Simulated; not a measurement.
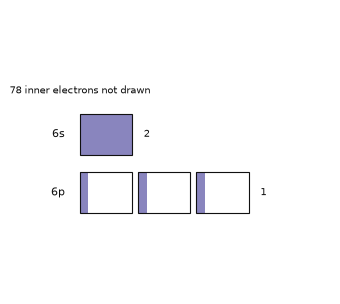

**Figure 1.** The outer shells as the input fills them: a box for each of the 2l + 1 orbitals, shaded by the share of the shell that is filled, with the electron count at the right.

## Tl: atomic calculation

- system: atomic thallium (Tl) in the configuration [Xe] 4f14 5d10 6s2 6p1 (high spin).
- method: scalar-relativistic Kohn-Sham, SCAN, spin-polarised, spherical densities, finite nucleus (the in-house radial solver)

### Input file
```
Z 81
configuration [Hg] 6p1
relativity scalar-relativistic
functional scan,scan
spin polarised
nucleus finite rms 5.4759 fm
c 137.035999084
```

Energies in input and log are in hartree, lengths in bohr (the nuclear radius in fm).

Hardware: 1 CPU thread, shared host.

### The program's output
```
1s      1   1.0000       -3148.80684323
2s      1   1.0000        -561.74177997
2p      1   3.0000        -483.11750069
3s      1   1.0000        -134.56876660
3p      1   3.0000        -111.81301487
3d      1   5.0000         -88.15813901
4s      1   1.0000         -30.27642944
4p      1   3.0000         -22.78378141
4d      1   5.0000         -13.95954259
4f      1   7.0000          -4.23482247
5s      1   1.0000          -4.90130076
5p      1   3.0000          -2.86115598
5d      1   5.0000          -0.58147238
6s      1   1.0000          -0.37616028
6p      1   1.0000          -0.10166965
1s      2   1.0000       -3148.80658866
2s      2   1.0000        -561.74175026
2p      2   3.0000        -483.11737312
3s      2   1.0000        -134.56864555
3p      2   3.0000        -111.81286317
3d      2   5.0000         -88.15800352
4s      2   1.0000         -30.27636463
4p      2   3.0000         -22.78372757
4d      2   5.0000         -13.95940252
4f      2   7.0000          -4.23448461
5s      2   1.0000          -4.90254634
5p      2   3.0000          -2.86315922
5d      2   5.0000          -0.57824513
6s      2   1.0000          -0.35578524
6p      2   0.0000          -0.05770000
Etot -20243.792440059573
Ekin 22788.32756642984
Encl -50474.619315306016
Eh 7822.303609556089
Exc -379.8043007394898
err 1.896252776879163e-06
it 12
```

### Orbitals

```csv
orbital,occupation,energy (eV),⟨r⟩ (bohr),outer maximum (bohr)
1s up,1,−85683.4,0.01632,0.0100
1s down,1,−85683.4,0.01632,0.0100
2s up,1,−15285.8,0.06873,0.0581
2s down,1,−15285.8,0.06873,0.0581
2p up,3,−13146.3,0.06234,0.0483
2p down,3,−13146.3,0.06234,0.0483
3s up,1,−3661.8,0.1774,0.164
3s down,1,−3661.8,0.1774,0.164
3p up,3,−3042.6,0.1792,0.164
3p down,3,−3042.6,0.1792,0.164
3d up,5,−2398.9,0.1625,0.134
3d down,5,−2398.9,0.1625,0.134
4s up,1,−823.864,0.3915,0.369
4s down,1,−823.862,0.3915,0.369
4p up,3,−619.978,0.4172,0.389
4p down,3,−619.977,0.4172,0.389
4d up,5,−379.859,0.4397,0.395
4d down,5,−379.855,0.4397,0.395
5s down,1,−133.405,0.8792,0.807
5s up,1,−133.371,0.8789,0.807
4f up,7,−115.235,0.4677,0.358
4f down,7,−115.226,0.4677,0.358
5p down,3,−77.911,1.007,0.906
5p up,3,−77.856,1.007,0.906
5d up,5,−15.823,1.396,1.11
5d down,5,−15.735,1.385,1.11
6s up,1,−10.236,2.498,2.07
6s down,1,−9.681,2.444,2.06
6p up,1,−2.767,3.682,2.89
```

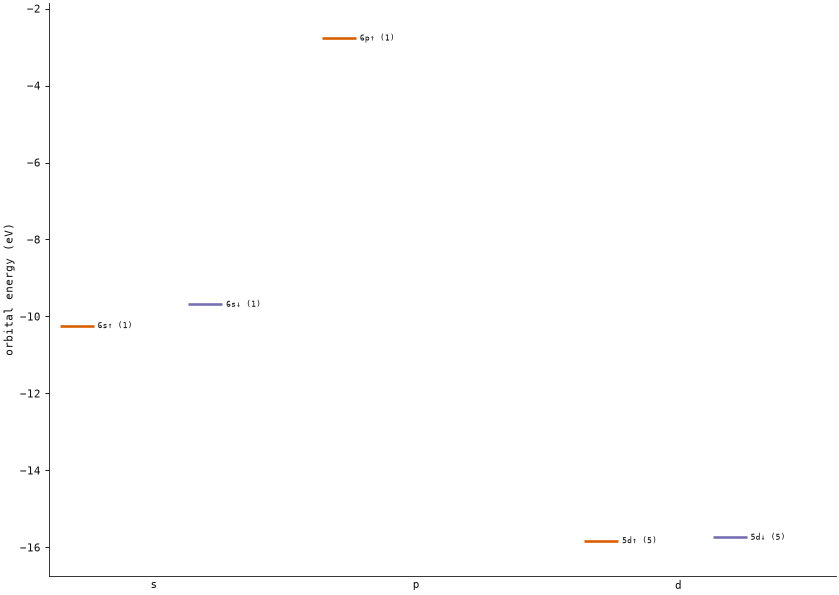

**Figure 2.** The outer levels are drawn (occupations in brackets, up spins at the left of each column and down spins at the right). The highest occupied level is 6p up at −2.77 eV. The highest 3 occupied levels, from the top down, are 6p up (−2.77 eV), 6s down (−9.68 eV), 6s up (−10.2 eV). The largest exchange splitting (down less up) among the shells drawn in both spins is that of 6s, 0.554 eV. The measured ionisation energy (NIST) is 6.11 eV; minus the highest level, 2.77 eV, lies 55 % below it, as is usual for a semilocal functional, whose potential decays too fast.

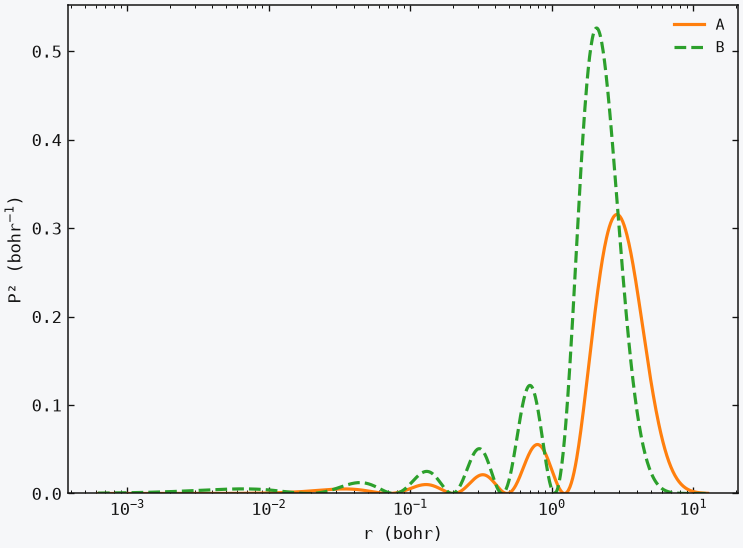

**Figure 3.** The radial probability densities P² of 6s up and 6p up. A is 6p up; B is 6s up. 6s up: outer maximum at 2.07 bohr, ⟨r⟩ = 2.50 bohr, 5 nodes, eigenvalue −10.2 eV; 6p up: outer maximum at 2.89 bohr, ⟨r⟩ = 3.68 bohr, 4 nodes, eigenvalue −2.77 eV.

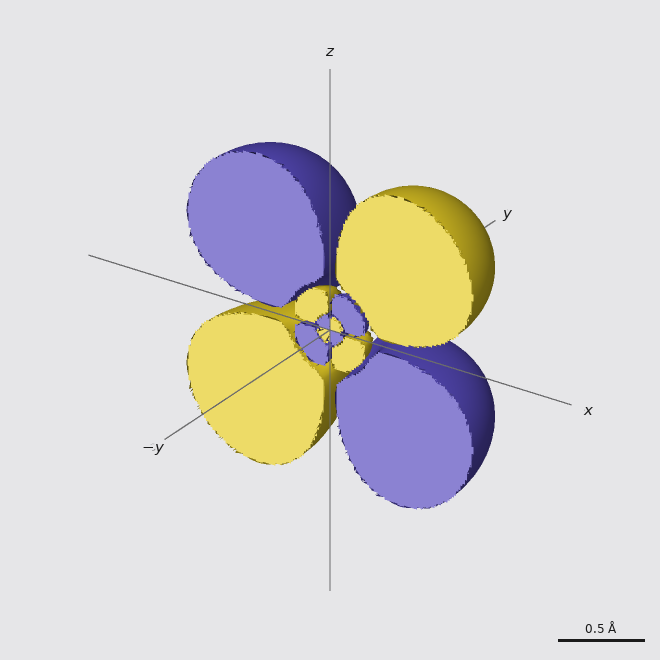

**Figure 4.** One occupied orbital of up spin is shown. The surface of constant |ψ| that holds about 85 % of the electron is drawn, yellow where ψ is positive and blue where it is negative, with the half in front of the xz plane cut away and the cut face painted. The radial function comes from the spherical calculation and is multiplied by a real spherical harmonic; the overall sign is chosen so that the largest lobe of P(r) is positive; at the scalar-relativistic level it is the large component. It is 5d(xz) of up spin. It has the nodal planes xy and yz and 2 radial nodes, at r = 0.186 and 0.535 bohr. The outermost maximum of P² lies at 1.11 bohr, ⟨r⟩ = 1.40 bohr, 90 % of the charge lies within 2.16 bohr, and the eigenvalue is −15.8 eV, with 5 electrons in the shell for this spin.

### Results in brief

```
                       quantity                value
                        outcome            converged
                   total energy  −20243.7924 hartree
                 kinetic energy   22788.3276 hartree
        electron–nucleus energy  −50474.6193 hartree
                 Hartree energy    7822.3036 hartree
    exchange–correlation energy  −379.804301 hartree
radius at density 0.001 e/bohr³            4.57 bohr
                 SCF iterations                   12
```

Timing: the run behind this took 0.29 s on one thread (processor not recorded).
